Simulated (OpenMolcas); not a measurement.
# Run report: Ti³⁺, multiconfigurational calculation

- system: Ti³⁺, among 6 point charges of −1.3 e at 2.07 Å, octahedron (Oh), whose field is part of the energies.
- method: state-averaged CASSCF, active space 1 electron in the shell 3d, basis ANO-RCC-VTZP, DKH2 scalar Hamiltonian, spin-orbit coupling by RASSI with atomic mean-field integrals (OpenMolcas)

### The input
```
&GATEWAY
Coord
1

Ti 0.0 0.0 0.0
Basis=ANO-RCC-VTZP
Group=XYZ
NoMove
AngMom=0.0 0.0 0.0
AMFI
XField
3 Angstrom 0
2.070000 0.000000 0.000000 -1.300000
0.000000 2.070000 0.000000 -1.300000
0.000000 0.000000 2.070000 -1.300000
&SEWARD
&RASSCF
FileOrb=start.orb
Symmetry=1
Spin=2
nActEl=1 0 0
Inactive=3 6
Ras2=5 0
CIRoot=5 5 1
SDav=5
CIMx=300
Iter=120 100
PrWF=0.3
OrbListing=Nothing
MaxOrb=0
>>> COPY $Project.JobIph JOB001
&RASSI
NrOfJobIphs=1 5
1 2 3 4 5
IphNames
JOB001
EJob
SpinOrbit
DIPRint=1.0
SOCoupling=1000.0
Subsets=2
Property=9
'ANGMOM' 1 'ANGMOM' 2 'ANGMOM' 3 'MLTPL  1' 1 'MLTPL  1' 2 'MLTPL  1' 3
'AMFI' 1 'AMFI' 2 'AMFI' 3
SOProperty=3
'ANGMOM' 1 'ANGMOM' 2 'ANGMOM' 3
```

The file start.orb holds starting orbitals from an earlier step. A driver script formed the levels outside the program, from RASSI's spin-orbit matrix and the active-space energies, averaged over the components of each term or state.

Hardware: 1 CPU thread, shared host.

### Log (extracts)
```
--- SEWARD ---
Basis set label: TI.ANO-RCC...6S5P3D2F1G.

      Electronic valence basis set:
      ------------------
      Associated Effective Charge  22.000000 au
      Associated Actual Charge     22.000000 au
      Nuclear Model: Point charge

      Shell  nPrim  nBasis  Cartesian Spherical Contaminant
         s      21       6        X
         p      15       5        X
         d      10       3                 X
         f       6       2                 X
         g       4       1                 X
                  Relativistic Douglas-Kroll-Hess integrals:
                    - DKH order of Hamiltonian: 2
                    - DKH order of Properties : 0
                  Atomic mean-field integrals
--- RASSCF ---
Wave function specifications:
      -----------------------------

      Number of closed shell electrons          18
      Number of electrons in active shells       1
      Max number of holes in RAS1 space          0
      Max nr of electrons in RAS3 space          0
      Number of inactive orbitals                9
      Number of active orbitals                  5
      Number of secondary orbitals              45
      Spin quantum number                      0.5
      State symmetry                             1
Orbital specifications:
      -----------------------

      Symmetry species                           1   2
                                                ag  au
      Frozen orbitals                            0   0
      Inactive orbitals                          3   6
      Active orbitals                            5   0
      RAS1 orbitals                              0   0
      RAS2 orbitals                              5   0
      RAS3 orbitals                              0   0
      Secondary orbitals                        22  23
      Deleted orbitals                           0   0
      Number of basis functions                 30  29
      Number of CSFs                             5
      Number of root(s) required                 5
      Iter CI   SX   CI       RASSCF       Energy    max ROT     max BLB   max BLB  Level Ln srch  Step   QN
          iter iter root      energy       change     param      element    value   shift minimum  type update
 Nr of preliminary CI iterations:   1
        1   1   10    0  -856.98465383    0.00E+00  -2.13E-01*   5  11 2 -2.33E-01*  0.35   0.00    SX    NO
        2   1    9    0  -857.06363185   -7.90E-02* -2.52E-02    3  11 1 -5.57E-02*  0.46   0.00    SX    NO
        3   1    8    0  -857.06591858   -2.29E-03* -7.26E-03    2  11 2  5.14E-03*  0.46   0.00    SX    NO
        4   1    8    0  -857.06601778   -9.92E-05* -1.45E-03    3  11 1 -2.18E-03*  0.46   0.00    SX    NO
        5   1    7    0  -857.06602437   -6.59E-06*  6.66E-04    3  11 1 -3.98E-04*  0.46   1.36    QN   YES
        6   1    5    0  -857.06602494   -5.74E-07* -1.06E-05    4   7 2 -3.57E-05   0.46   1.00    QN   YES
        7   1    4    0  -857.06602494   -1.75E-09  -2.84E-06    5  14 2  8.87E-06   0.46   1.17    QN   YES
      Convergence after  7 iterations
        8   1    4    0  -857.06602494   -9.39E-11  -2.84E-06    3  10 1 -5.78E-07   0.46   1.17    QN   YES
      Natural orbitals and occupation numbers for root  1
      sym 1:   1.000000   0.000000   0.000000  -0.000000   0.000000
      Natural orbitals and occupation numbers for root  2
      sym 1:  -0.000000   1.000000   0.000000   0.000000  -0.000000
      Natural orbitals and occupation numbers for root  3
      sym 1:   0.000000   0.000000   0.000000   1.000000   0.000000
::    RASSCF root number  1 Total energy:   -857.07333936
::    RASSCF root number  2 Total energy:   -857.07333936
::    RASSCF root number  3 Total energy:   -857.07333936
::    RASSCF root number  4 Total energy:   -857.05505331
::    RASSCF root number  5 Total energy:   -857.05505331
--- RASSI ---
SPIN-FREE ENERGIES:
  (Shifted by EMIN (a.u.) =       -857.0733393601)

 SF State       Relative EMIN(au)   Rel lowest level(eV)    D:o, cm**(-1)      L_eff

     1             0.0000000000        0.0000000000              0.0000         2.0
     2             0.0000000000        0.0000000000              0.0000         2.0
     3             0.0000000000        0.0000000000              0.0000         2.0
     4             0.0182860467        0.4975886784           4013.3233         2.0
     5             0.0182860467        0.4975886784           4013.3233         2.0
     Dipole printing threshold changed to   1.00000000E+00
Eigenvalues of complex Hamiltonian:
   -----------------------------------
  (Shifted by EMIN (a.u.) =       -857.0733393601)

 SO State       Relative EMIN(au)   Rel lowest level(eV)    D:o, cm**(-1)     J-value

     1            -0.0003703217        0.0000000000              0.0000         1.7
     2            -0.0003703217        0.0000000000              0.0000         1.6
     3            -0.0003703217        0.0000000000              0.0000         1.4
     4            -0.0003703217        0.0000000000              0.0000         1.3
     5             0.0006660908        0.0282022192            227.4662         2.0
     6             0.0006660908        0.0282022192            227.4662         2.0
     7             0.0183233229        0.5086799831           4102.7808         2.1
     8             0.0183233229        0.5086799831           4102.7808         2.1
     9             0.0183233229        0.5086799831           4102.7808         1.2
    10             0.0183233229        0.5086799831           4102.7808         1.2
Weights of the five most important spin-orbit-free states for each spin-orbit state.

 SO State  Total energy (au)           Spin-free states, spin, and weights
 -------------------------------------------------------------------------------------------------------
    1        -0.000370       3 0.5  0.6653    2 0.5  0.1665    1 0.5  0.1661    5 0.5  0.0015    4 0.5  0.0005
    2        -0.000370       2 0.5  0.5257    1 0.5  0.2730    3 0.5  0.1993    5 0.5  0.0013    4 0.5  0.0007
    3        -0.000370       3 0.5  0.4661    1 0.5  0.3917    2 0.5  0.1402    4 0.5  0.0013    5 0.5  0.0007
    4        -0.000370       1 0.5  0.4997    2 0.5  0.4983    4 0.5  0.0015    5 0.5  0.0005    3 0.5  0.0000
    5         0.000666       1 0.5  0.3333    3 0.5  0.3333    2 0.5  0.3333    4 0.5  0.0000    5 0.5  0.0000
    6         0.000666       1 0.5  0.3333    3 0.5  0.3333    2 0.5  0.3333    4 0.5  0.0000    5 0.5  0.0000
    7         0.018323       5 0.5  0.9980    2 0.5  0.0010    3 0.5  0.0010    1 0.5  0.0000    4 0.5  0.0000
    8         0.018323       5 0.5  0.9980    2 0.5  0.0010    3 0.5  0.0010    1 0.5  0.0000    4 0.5  0.0000
    9         0.018323       4 0.5  0.9980    1 0.5  0.0013    3 0.5  0.0003    2 0.5  0.0003    5 0.5  0.0000
   10         0.018323       4 0.5  0.9980    1 0.5  0.0013    3 0.5  0.0003    2 0.5  0.0003    5 0.5  0.0000
 -------------------------------------------------------------------------------------------------------
```

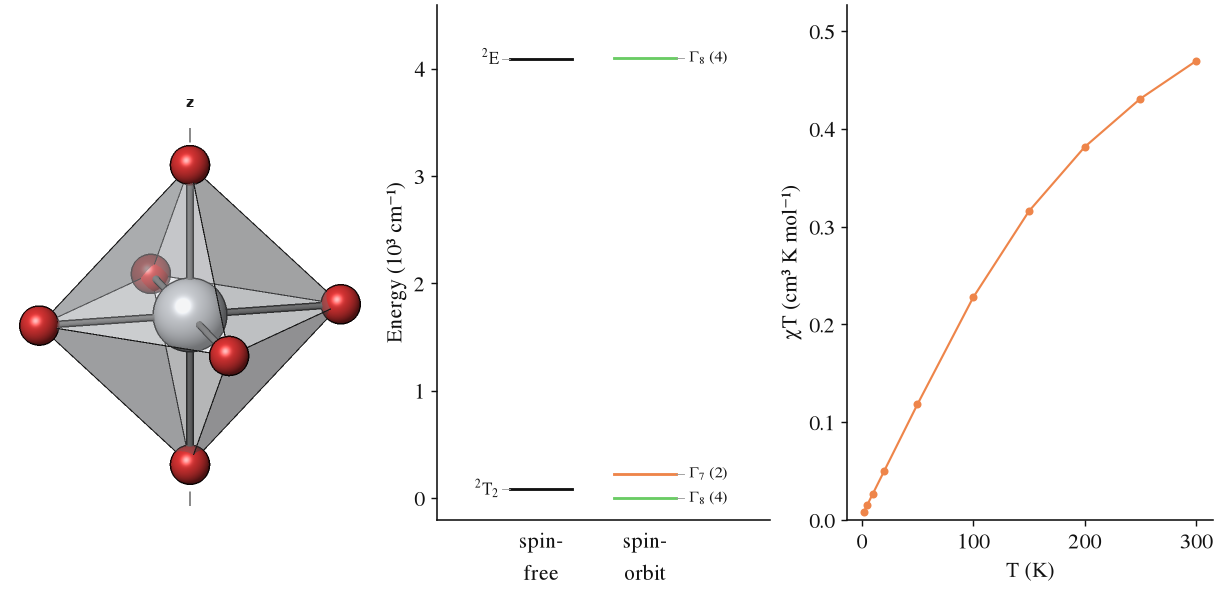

Ti³⁺ (3d) among 6 point charges of −1.3 e at 2.07 Å, arranged as: octahedron (Oh), with its levels and susceptibility. Labels give the representation in O, Td, D4 or D3 as the site allows (double group for half-integer spin) where it could be assigned and, in brackets, the degeneracy; spin-free states, where drawn, share the zero of the spin-orbit levels. Powder susceptibility by Van Vleck's formula. The ground level is Γ₈, 4-fold degenerate, 100 % from states of spin multiplicity 2. The next level lies at 227 cm⁻¹ (Γ₇). The lowest spin-free state is ²T₂, from the free-ion D term; of the same spin there follows at 4,010 cm⁻¹ (²E) above it. A ligand-field fit to the spin-free states gives |10Dq| = 4,010 cm⁻¹. χT is 0.00842 cm³ K mol⁻¹ at 2 K and 0.470 at 300 K, an effective moment of 1.94 μB.

### Results in brief

```
                                 quantity               value
                                  outcome           converged
      energy of the lowest spin-free term  −857.07334 hartree
    energy of the lowest spin-orbit level  −857.07371 hartree
largest spread among components of a term            0.0 cm⁻¹
                                wall time               1.2 s
```

### Notes

To bear in mind: point charges lack covalency, field too small at true ligand charges.
